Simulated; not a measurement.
# How the atoms of Ge vibrate

Ge (space group P6₃/mmc, No. 194), a = 3.791 Å and c = 6.263 Å. The arrows show how the atoms move in one of the vibrations at the zone centre; half a period later all arrows turn round. Modes computed with PBEsol by linear response (a plane-wave cutoff of 420 eV and 12 × 12 × 8 k-points), at the computed lattice constants.

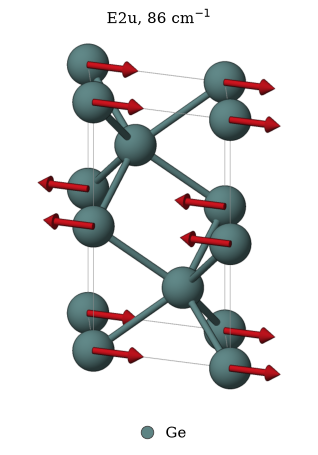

The E2u mode at 86 cm⁻¹ is twofold, so the motion can also point elsewhere.

Ge normally takes another structure (Fd3̄m).

The underlying crystal structure is not the ambient form of Ge, or its cell was measured under non-ambient conditions.

The run (DFPT phonons, PBEsol, Ge, 4 atoms, k-mesh 12×12×8, cutoff 420 eV) took 2 min on 4 threads of Arm Neoverse V1, shared host.
